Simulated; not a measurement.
# Electronic density of states of square Bi₂Pd trilayer

Square Bi₂Pd trilayer, a = 3.278 Å in the plane. Calculated with the PBEsol functional (a plane-wave cutoff of 420 eV and 12 × 12 × 1 k-points). The curves are smoothed (Gaussian, σ = 0.1 eV). Zero is the Fermi level.

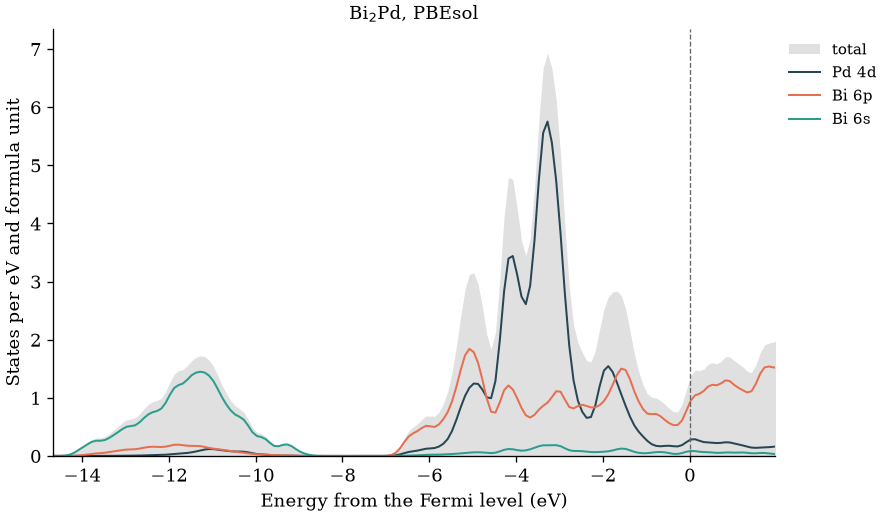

At the Fermi level the density of states is 1.4 states per eV and formula unit, mostly Bi 6p (70 %) with Pd 4d (20 %). From the Fermi level filled states run without a break down to −6.7 eV; the lowest 1 eV of this range is mainly Bi 6p (76 %) with Pd 4d (18 %). In the bands from −6.7 to −0.1 eV the Pd 4d states hold 9.2 electrons per atom, on average at −3.4 eV.

Spin–orbit coupling is left out. It splits the 6p states of Bi by over 1 eV, so the real states there look different.

Measured cost: 44 s on 4 threads of Arm Neoverse V2, shared host (SCF, states at listed k-points and DOS, PBEsol, Bi2Pd, 9 atoms, k-mesh 12×12×1, cutoff 420 eV).
